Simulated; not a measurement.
**The self-interstitial N_i (6-fold void) in Al3GaN4 (Pm) at charge −1**

Wanted: the geometry of N_i (6-fold void) at charge −1 in Al3GaN4 (Pm), and the states that it brings. We take a cell of 96 host atoms with 1 N put in.

Calculated with an electronic-structure code; plane-wave PAW DFT, PBEsol; relaxation and single points of a defect supercell at fixed charge in a uniform background.

## (1) The starting structure

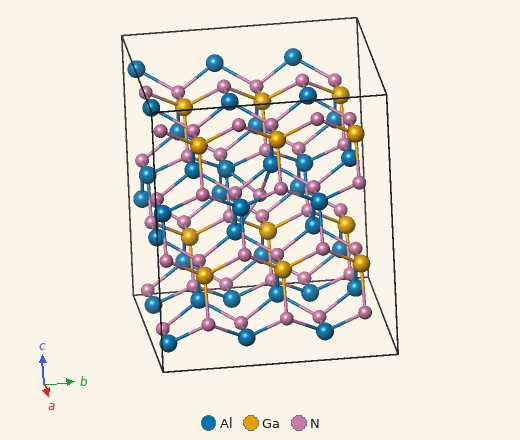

The starting structure, seen slightly off an axis (aluminium blue, gallium orange, nitrogen pink).

The cell holds 97 atoms: 36 Al, 12 Ga and 49 N. Its edges and angles: a = 10.087 Å, b = 9.390 Å, c = 10.836 Å, α = 90.0°, β = 90.0°, γ = 90.0°. It derives from Al3GaN4 (space group Pm). Nearest the centre at fractional (0.409, 0.288, 0.022): N97 at 0.00 Å, Al58 at 1.86 Å, Al67 at 1.86 Å, N24 at 1.86 Å, N15 at 1.86 Å, N54 at 2.03 Å, Al1 at 2.07 Å, Al74 at 2.47 Å. The cell carries charge −1.

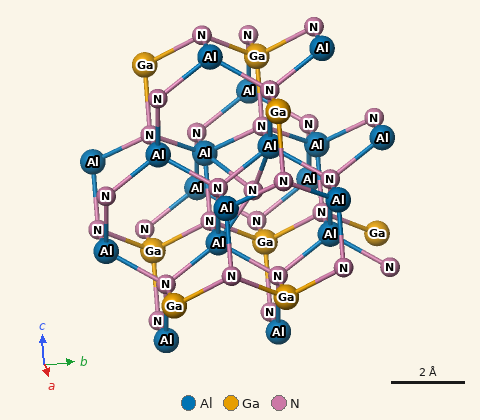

The atoms within 5 Å of the centre.

Known beforehand: the electronic dielectric constant, (4.99, 4.79, 4.80), and the static one, (9.98, 8.63, 8.67), from a response run on this crystal (DFPT, PBEsol) at that run's own cell.

The cell's shortest repeat is 9.4 Å.

## (2) Relaxing the atoms, PBEsol

Each atom starts 0.05 Å or so off its site in a random direction. Forces are taken at one point at (¼, ¼, ¼). The cell holds 1 electron more than the neutral one, with a uniform background that keeps it neutral on the whole.

Contents of qm1.relax/input.yaml:

```yaml
crystal:
  lattice:
    - [5.04346018, 0.0, 0.00012639]
    - [0.0, 3.13005226, 0.0]
    - [-0.00322408, 0.0, 5.41800952]
  atoms:
    - { symbol: Al, position: [0.50022857, 0.5, 0.16733093] }
    - { symbol: Al, position: [0.00091951, 0.5, 0.83480524] }
    - { symbol: Al, position: [0.00108727, 0.0, 0.33169215] }
    - { symbol: Ga, position: [0.49941951, 0.0, 0.66620202] }
    - { symbol: "N", position: [0.11117457, 0.0, 0.66632662] }
    - { symbol: "N", position: [0.12245535, 0.5, 0.16715505] }
    - { symbol: "N", position: [0.6251239, 0.5, 0.84019356] }
    - { symbol: "N", position: [0.62319033, 0.0, 0.32629544] }
  supercell: [2, 3, 2]
  defects:
    - { interstitial: { symbol: "N", position: [0.408744, 0.288057, 0.022429] } }
total_charge: -1
basis:
  ecutwfc: 420
  xc_grid: 2
hamiltonian:
  xc: pbesol
kpoints:
  mp_grid: { grid: [1, 1, 1], shift: [0.25, 0.25, 0.25] }
scf:
  occupations: { method: fixed }
  max_iter: 100
output:
  forces: true
  charged_corrections: { epsilon: [4.99, 4.79, 4.8], static_epsilon: [9.98, 8.63, 8.67] }
relax:
  f_tol: 0.02
  max_steps: 80
  random_displacement: { amplitude: 0.05, seed: 6009 }
checkpoint:
  write: "../qm1.relax.run"
  compress: false
  write_wavefunctions: true
  write_every: 100000
```

Run with:

```console
> dft run input.yaml --threads 4 --pin off --max-ram 14131MiB --backend cpu --events-out ev --progress --plain --runs-dir out
```

Numbers of over 12 decimals in the logs are rounded to 6 here.

What it wrote:

```text
[... repeated set-up lines and file paths are left out, and long positions are rounded to six places ...]
Engine: dft, x86_64-unknown-linux-gnu
Pseudopotentials: kind: paw
Pseudopotential: Al, paw, valence charge 3, recommended cutoff 420 eV (normal), Al.paw
Pseudopotential: Ga, paw, valence charge 13, recommended cutoff 420 eV (normal), Ga.paw
Pseudopotential: N, paw, valence charge 5, recommended cutoff 420 eV (normal), N.paw
Functional definition: PBEsol
  exchange = pbesol_x
  correlation = pbesol_c
Crystal: 97 atoms, lattice volume = 1026.364 Å³
Basis set: ecut = 420 eV, 20007 PW (Γ), exchange–correlation on 144×128×150 points (8 copies of the dense FFT grid, shifted against one another)
Bands: 352, of which v1, the nominal top of the filled ones, is band 255 counted from 1 (254 counted from 0)
Symmetry: 1 space group operations
k-points: 1
Non-local potential: Al, projectors of the file, l = 0: 2, l = 1: 2, l = 2: 1
Non-local potential: Ga, projectors of the file, l = 0: 2, l = 1: 2, l = 2: 3, l = 3: 1
Non-local potential: N, projectors of the file, l = 0: 2, l = 1: 2, l = 2: 1
PAW form: soft (Blöchl's): semilocal exchange-correlation on the pseudo side does not see the compensation charge
PAW frozen core: Al, regenerated for the run's functional, and the local potential with it (the file was generated under x = pbe(κ = 0.804, μ = 0.219515), c = pbe(β = 0.066725))
PAW frozen core: Ga, regenerated for the run's functional, and the local potential with it (the file was generated under x = pbe(κ = 0.804, μ = 0.219515), c = pbe(β = 0.066725))
PAW frozen core: N, regenerated for the run's functional, and the local potential with it (the file was generated under x = pbe(κ = 0.804, μ = 0.219515), c = pbe(β = 0.066725))
PAW one-centre angular grid: Al, 110 points (default); XC on 64 Gauss nodes
PAW one-centre angular grid: Ga, 590 points (default); XC on 64 Gauss nodes
PAW one-centre angular grid: N, 110 points (default); XC on 64 Gauss nodes
Initial density: superposition of atomic densities (neutral atoms scaled as one to the charged cell's electrons: chi_scale 0, normalization atom), corrected by the library's trained network
Initial wavefunctions: pseudopotential atomic-orbital guess
Functional: x = pbesol(κ = 0.804, μ = 0.123457), c = pbesol(β = 0.046)
SCF iter   1: F=—  HF=-82446.177777 eV  |F-HF|=—  |Δ(HF+E_count)|=         —  Δρ=2.05e-2  dr2=4.94e0  ethr=1.77e-3  ⟨swp⟩=5.0  Hψ=1171  notcnv=0  defer=95
preconditioner: auto → Resta (q_TF=auto, 2.428 Å⁻¹)  ε∞=4.3  [insulator: Δε(μ)=0.290 eV  Ē_g=14.510 eV  n_scr=252 (ndim 8)  ℏωp=26.2 eV  f_vac=0.000  ε∞_Penn≈4.3]
SCF iter   2: F=—  HF=-82445.041535 eV  |F-HF|=—  |Δ(HF+E_count)|=    1.14e0  Δρ=1.20e-2  dr2=9.87e-1  ethr=9.69e-4  ⟨swp⟩=3.0  Hψ=510  notcnv=0  defer=95
SCF iter   3: F=—  HF=-82445.120987 eV  |F-HF|=—  |Δ(HF+E_count)|=   7.95e-2  Δρ=1.66e-2  dr2=2.02e0  ethr=1.93e-4  ⟨swp⟩=3.0  Hψ=618  notcnv=0  defer=95
SCF iter   4: F=—  HF=-82444.935195 eV  |F-HF|=—  |Δ(HF+E_count)|=   1.86e-1  Δρ=5.19e-3  dr2=1.59e-1  ethr=1.93e-4  ⟨swp⟩=2.0  Hψ=408  notcnv=0  defer=94
SCF iter   5: F=—  HF=-82444.927012 eV  |F-HF|=—  |Δ(HF+E_count)|=   8.18e-3  Δρ=1.04e-2  dr2=5.08e-1  ethr=3.12e-5  ⟨swp⟩=2.0  Hψ=617  notcnv=0  defer=95  recentre
SCF iter   6: F=—  HF=-82444.907353 eV  |F-HF|=—  |Δ(HF+E_count)|=   1.97e-2  Δρ=2.15e-3  dr2=2.62e-2  ethr=3.12e-5  ⟨swp⟩=2.0  Hψ=407  notcnv=0  defer=94
SCF iter   7: F=—  HF=-82444.904786 eV  |F-HF|=—  |Δ(HF+E_count)|=   2.57e-3  Δρ=1.01e-3  dr2=7.10e-3  ethr=5.14e-6  ⟨swp⟩=2.0  Hψ=263  notcnv=0  defer=95
SCF iter   8: F=—  HF=-82444.904226 eV  |F-HF|=—  |Δ(HF+E_count)|=   5.61e-4  Δρ=2.08e-3  dr2=2.41e-2  ethr=1.39e-6  ⟨swp⟩=2.0  Hψ=407  notcnv=0  defer=93
SCF iter   9: F=—  HF=-82444.903804 eV  |F-HF|=—  |Δ(HF+E_count)|=   4.22e-4  Δρ=1.43e-3  dr2=1.13e-2  ethr=1.39e-6  ⟨swp⟩=2.0  Hψ=515  notcnv=0  defer=93
SCF iter  10: F=—  HF=-82444.903465 eV  |F-HF|=—  |Δ(HF+E_count)|=   3.39e-4  Δρ=4.94e-4  dr2=1.33e-3  ethr=1.39e-6  ⟨swp⟩=1.0  Hψ=259  notcnv=0  defer=93
SCF iter  11: F=—  HF=-82444.903422 eV  |F-HF|=—  |Δ(HF+E_count)|=   4.34e-5  Δρ=1.19e-4  dr2=7.78e-5  ethr=2.61e-7  ⟨swp⟩=1.0  Hψ=352  notcnv=0  defer=93
SCF iter  12: F=-82444.903419 eV  HF=-82444.903420 eV  |F-HF|=5.74e-7  |Δ(HF+E_count)|=   1.95e-6  Δρ=1.45e-5  dr2=1.20e-6  ethr=1.96e-9  ⟨swp⟩=3.0  Hψ=871  notcnv=0
SCF 1 converged in 12 iterations: F = -82444.903419 eV  dr2 = 1.20e-6
  greatest PAW one-centre occupation: 0.996 electrons in one spin orbital (limit 2), on the Ga atom at site 19 (counted from 0), in its partial waves of l = 2
relax step   1: F+E_penalty+E_count = -82444.90341927 eV  Δ(F+E_penalty+E_count) = +0.000e0 eV  max|allowed force component| = 4.075e0 eV/Å  Δτ_max = 0.0000 Å  (12 SCF iters, dr2 threshold 1.00e-5 eV, accepted)
[... the SCF cycles and remarks between the steps are left out from here to the last step ...]
relax step   2: F+E_penalty+E_count = -82448.40788009 eV  Δ(F+E_penalty+E_count) = -3.504e0 eV  max|allowed force component| = 2.768e0 eV/Å  Δτ_max = 0.1570 Å  (7 SCF iters, dr2 threshold 1.00e-4 eV, accepted)
relax step   3: F+E_penalty+E_count = -82449.76575272 eV  Δ(F+E_penalty+E_count) = -1.358e0 eV  max|allowed force component| = 1.863e0 eV/Å  Δτ_max = 0.1953 Å  (7 SCF iters, dr2 threshold 1.00e-4 eV, accepted)
relax step   4: F+E_penalty+E_count = -82450.05942268 eV  Δ(F+E_penalty+E_count) = -2.937e-1 eV  max|allowed force component| = 9.029e-1 eV/Å  Δτ_max = 0.0769 Å  (6 SCF iters, dr2 threshold 1.00e-4 eV, accepted)
relax step   5: F+E_penalty+E_count = -82450.46584572 eV  Δ(F+E_penalty+E_count) = -4.064e-1 eV  max|allowed force component| = 2.244e0 eV/Å  Δτ_max = 0.2000 Å  (7 SCF iters, dr2 threshold 1.00e-4 eV, accepted)
relax step   6: F+E_penalty+E_count = -82450.99205667 eV  Δ(F+E_penalty+E_count) = -5.262e-1 eV  max|allowed force component| = 2.578e0 eV/Å  Δτ_max = 0.1945 Å  (6 SCF iters, dr2 threshold 1.00e-4 eV, accepted)
relax step   7: F+E_penalty+E_count = -82451.58839073 eV  Δ(F+E_penalty+E_count) = -5.963e-1 eV  max|allowed force component| = 1.581e0 eV/Å  Δτ_max = 0.1960 Å  (6 SCF iters, dr2 threshold 1.00e-4 eV, accepted)
relax step   8: F+E_penalty+E_count = -82451.99192048 eV  Δ(F+E_penalty+E_count) = -4.035e-1 eV  max|allowed force component| = 1.759e0 eV/Å  Δτ_max = 0.1469 Å  (5 SCF iters, dr2 threshold 1.00e-4 eV, accepted)
relax step   9: F+E_penalty+E_count = -82452.35666638 eV  Δ(F+E_penalty+E_count) = -3.647e-1 eV  max|allowed force component| = 9.370e-1 eV/Å  Δτ_max = 0.2000 Å  (5 SCF iters, dr2 threshold 1.00e-4 eV, accepted)
relax step  10: F+E_penalty+E_count = -82452.58096026 eV  Δ(F+E_penalty+E_count) = -2.243e-1 eV  max|allowed force component| = 3.966e-1 eV/Å  Δτ_max = 0.2000 Å  (6 SCF iters, dr2 threshold 1.00e-4 eV, accepted)
relax step  11: F+E_penalty+E_count = -82452.57301488 eV  Δ(F+E_penalty+E_count) = +7.945e-3 eV  max|allowed force component| = 1.010e0 eV/Å  Δτ_max = 0.1556 Å  (6 SCF iters, dr2 threshold 2.82e-5 eV, rejected (line search))
relax step  12: F+E_penalty+E_count = -82452.62285637 eV  Δ(F+E_penalty+E_count) = -4.190e-2 eV  max|allowed force component| = 1.472e-1 eV/Å  Δτ_max = 0.0778 Å  (8 SCF iters, accepted)
relax step  13: F+E_penalty+E_count = -82452.63912777 eV  Δ(F+E_penalty+E_count) = -1.627e-2 eV  max|allowed force component| = 1.432e-1 eV/Å  Δτ_max = 0.1000 Å  (6 SCF iters, dr2 threshold 2.99e-6 eV, accepted)
relax step  14: F+E_penalty+E_count = -82452.63473928 eV  Δ(F+E_penalty+E_count) = +4.388e-3 eV  max|allowed force component| = 3.350e-1 eV/Å  Δτ_max = 0.0661 Å  (6 SCF iters, dr2 threshold 2.83e-6 eV, rejected (line search))
relax step  15: F+E_penalty+E_count = -82452.63999938 eV  Δ(F+E_penalty+E_count) = -8.716e-4 eV  max|allowed force component| = 1.201e-1 eV/Å  Δτ_max = 0.0330 Å  (7 SCF iters, accepted)
relax step  16: F+E_penalty+E_count = -82452.64230353 eV  Δ(F+E_penalty+E_count) = -2.304e-3 eV  max|allowed force component| = 1.310e-1 eV/Å  Δτ_max = 0.0133 Å  (4 SCF iters, dr2 threshold 1.02e-5 eV, accepted)
relax step  17: F+E_penalty+E_count = -82452.64305105 eV  Δ(F+E_penalty+E_count) = -7.475e-4 eV  max|allowed force component| = 8.069e-3 eV/Å  Δτ_max = 0.0045 Å  (3 SCF iters, dr2 threshold 1.21e-5 eV, accepted)
iter 1 solved again at ethr=2.21e-9 eV; its pass at ethr=3.10e-3 eV (dr2=1.13e-5 eV) is discarded
SCF iter   1: F=—  HF=-82452.645080 eV  |F-HF|=—  |Δ(HF+E_count)|=         —  Δρ=4.51e-5  dr2=1.13e-5  ethr=2.21e-9  ⟨swp⟩=1.0  Hψ=790  notcnv=0  defer=93
SCF iter   2: F=—  HF=-82452.643054 eV  |F-HF|=—  |Δ(HF+E_count)|=   2.03e-3  Δρ=2.41e-5  dr2=3.53e-6  ethr=2.21e-9  ⟨swp⟩=2.0  Hψ=514  notcnv=0  defer=93
SCF iter   3: F=—  HF=-82452.643054 eV  |F-HF|=—  |Δ(HF+E_count)|=   3.79e-7  Δρ=8.70e-6  dr2=7.35e-7  ethr=6.92e-10  ⟨swp⟩=2.0  Hψ=514  notcnv=0  defer=93
SCF iter   4: F=-82452.643053 eV  HF=-82452.643053 eV  |F-HF|=8.43e-9  |Δ(HF+E_count)|=   1.61e-7  Δρ=1.96e-6  dr2=2.86e-8  ethr=1.96e-11  ⟨swp⟩=3.0  Hψ=1126  notcnv=0
SCF 18 converged in 4 iterations: F = -82452.643053 eV  dr2 = 2.86e-8
relax step  18: F+E_penalty+E_count = -82452.64305339 eV  Δ(F+E_penalty+E_count) = -2.343e-6 eV  max|allowed force component| = 8.295e-3 eV/Å  Δτ_max = 0.0000 Å  (4 SCF iters, accepted)
NSCF: frozen V_eff on 1 k-points
the band table was solved once a step of the walk had ended and its energy, with any forces and stress, was formed, with the checks that follow a solve (1650 applications of the Hamiltonian). They found nothing against the state; [...]
SCF converged after 4 iterations
Free energy (F): -82452.643053 eV
Harris-Foulkes:  -82452.643053 eV  (|F-HF|=8.43e-9)
Internal energy: -82452.643053 eV  (E = F + TS)
E sigma→0 (E₀):  -82452.643053 eV
Fermi energy:    9.643413 eV
--- Per-component energies (eV) ---
  E_band       = 316.845130
  E_kinetic    = 8840.021372
  E_local      = -38289.514547  (includes V_loc(G=0)·N_el)
  E_nonlocal   = 7762.084183
  E_hartree    = 16840.042825
  E_xc         = -5232.150755
  E_vxc        = -5571.180161  (∫ρ·V_xc dr)
  E_paw        = -45835.019159  (= ΣΔE_a)
  E_vpaw       = -6104.650216  (= ΣTr[D̂ρ^β])
  E_aug_tail   = 0.003673  (compensation charges beyond the density's cutoff)
  E_ewald      = -26550.532226
  E_core_change = 12.421581  (= ΣΔE_core)
  E_smearing   = -0.000000  (= −TS)
  E_closure    = 0.000000  (closes the sum)
  E_deformation_potential = -17.496685  (in the stress; not in F)
  Σ components = -82452.643053   (vs F -82452.643053, Δ=0.00e0)
--- Forces (eV/Å), atoms counted from 1 ---
  atom   1  Al    -0.00499304    -0.00035046     0.00391110
  atom   2  Al    -0.00201188     0.00010594     0.00050747
  [... 12 atoms left out ...]
  atom  15  N      0.00007906     0.00017623     0.00192413
  [... 8 atoms left out ...]
  atom  24  N      0.00101735    -0.00489302    -0.00388410
  [... 6 atoms left out ...]
  atom  31  N     -0.00110419    -0.00120169     0.00112126
  [... 22 atoms left out ...]
  atom  54  N     -0.00522252    -0.00019635    -0.00167804
  [... 3 atoms left out ...]
  atom  58  Al    -0.00097357    -0.00009392    -0.00235562
  [... 8 atoms left out ...]
  atom  67  Al     0.00216361     0.00492627     0.00754078
  [... 6 atoms left out ...]
  atom  74  Al     0.00314692     0.00631060    -0.00327537
  [... 2 atoms left out ...]
  atom  77  N     -0.00344890    -0.00052174     0.00415634
  [... 19 atoms left out ...]
  atom  97  N      0.00294253     0.00074978    -0.00788431
  max |Σ_I F_I| component: 1.21e-4 eV/Å
--- Charged-cell corrections in eV (Makov–Payne, q = -1.000 e, ε = [9.980, 8.630, 8.670]) ---
  F (periodic)     = -82452.643053  (uncorrected; the corrections below are reported, never added to it)
  E_corr1          = +0.221687  (monopole, q²α_M/2ε̄L, of the cell on which ε is isotropic)
  F Makov-Payne    = -82452.421367  (F + E_corr1; no measured alignment; for a localised charge, not one spread in a band: unchecked)
  no potential alignment in this run, which stands beside a crystal: run the host's input off dft write-host-input, and read the two finished runs by dft place-levels (neither reads a slab, a wire or a sheet, whose cell leaves a vacuum)
--- Band table (eV) ---
  k-point 0: bands = ["-8.8296", "-7.4661", "-7.1417", "-7.0987", [... 344 left out ...] "17.5766", "17.6193", "17.6816", "17.7515"]
--- Relaxed structure (18 steps of the walk, 16 accepted, 0 SCFs on fresh bases) ---
  F+E_penalty+E_count = -82452.64305339 eV   max|allowed force component| = 8.295e-3 eV/Å
  atoms:
    - { symbol: Al, position: [0.252222, 0.167882, 0.100405] }
    - { symbol: Al, position: [0.000742, 0.167986, 0.419043] }
    [... 12 atoms left out ...]
    - { symbol: N, position: [0.240722, 0.167985, 0.891670] }
    [... 8 atoms left out ...]
    - { symbol: N, position: [0.310933, 0.339313, 0.174147] }
    [... 6 atoms left out ...]
    - { symbol: N, position: [0.312579, 0.498796, 0.919856] }
    [... 22 atoms left out ...]
    - { symbol: N, position: [0.578331, 0.167939, 0.092701] }
    [... 3 atoms left out ...]
    - { symbol: Al, position: [0.525865, 0.167988, 0.923008] }
    [... 8 atoms left out ...]
    - { symbol: Al, position: [0.500533, 0.331860, 0.165088] }
    [... 6 atoms left out ...]
    - { symbol: Al, position: [0.501089, 0.496626, 0.917432] }
    [... 2 atoms left out ...]
    - { symbol: N, position: [0.564967, 0.335085, 0.831254] }
    [... 19 atoms left out ...]
    - { symbol: N, position: [0.359295, 0.167774, -0.030038] }
```

Elapsed: 2.5 min, on 4 threads of Intel Xeon Platinum 8488C (Sapphire Rapids), shared host; peak memory 2.3 GiB; 9.5 min of CPU time.

The steps of the relaxation:

```csv
step,energy less that of the first step (eV),largest force component (eV/Å)
1,0.0000,4.0746
2,-3.5045,2.7682
3,-4.8623,1.8631
4,-5.1560,0.9029
5,-5.5624,2.2442
6,-6.0886,2.5777
7,-6.6850,1.5813
8,-7.0885,1.7587
9,-7.4532,0.9370
10,-7.6775,0.3966
11,-7.6696,1.0099
12,-7.7194,0.1472
13,-7.7357,0.1432
14,-7.7313,0.3350
15,-7.7366,0.1201
16,-7.7389,0.1310
17,-7.7396,0.0081
18,-7.7396,0.0083
```

Relaxation steps 11, 14 were tried and not accepted.

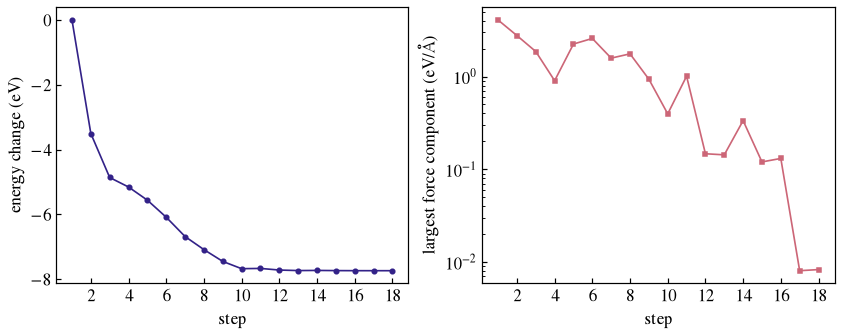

Energy and largest force along the relaxation.

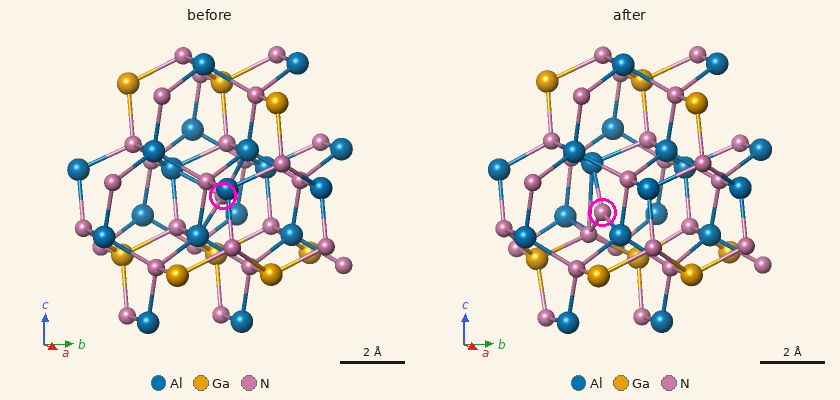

Before and after: the atoms that start within 5 Å of the centre. N97, which moves most, is ringed if it is among them.

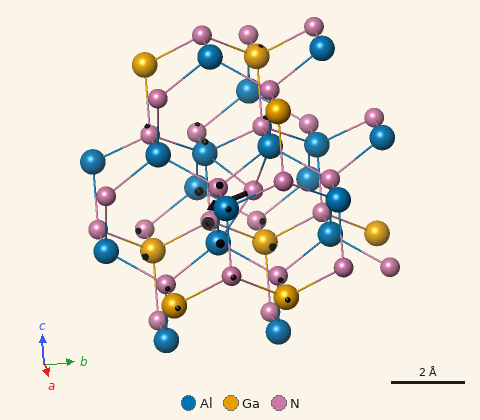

Displacements in the relaxation from the typed sites near the centre, scaled; the longest in the cell stands for 1.36 Å.

The atoms that moved most (Å, from the sites as typed, ahead of the random displacement):

```csv
atom,dx,dy,dz,length
N97,-0.497,-1.130,-0.569,1.359
N15,-0.723,0.012,-0.308,0.786
Al10,0.274,0.011,0.007,0.275
Al58,0.258,0.012,0.061,0.265
Ga28,-0.108,0.136,-0.130,0.217
Ga12,-0.107,-0.113,-0.131,0.203
N54,0.174,0.011,0.099,0.200
Al1,0.023,0.011,0.181,0.183
```

The largest force component ends at 0.0083 eV/Å, within the tolerance of 0.02 eV/Å. The energy fell by 7.74 eV, counted from the randomly displaced start.

Neighbours of N97 at the end:

```csv
atom,distance (Å)
N15,1.466
Al58,1.756
Al1,1.779
N54,2.578
Ga12,2.631
Ga28,2.633
N8,2.780
N24,2.780
```

Among the atoms that came to bonding distance: N15–N97 1.47 Å (from 1.86).

(Part 1 of 2 ends here.)

[Logs are printed without paths, hosts, clocks, repeated set-up lines and the standing remarks that a program may print on its own settings, such as how far it seeks lower states.]

[Hosts, paths, dates, database ids (printed as entryN), source tags and the programs' standing remarks are cut or masked in the printed files.]

[A defect's name tells the site on which it was built; relaxed atoms can leave that site.]

[For some hosts the program warned that the k-mesh of the response run may be too coarse for force constants and the static dielectric constant; such warnings are not shown here.]
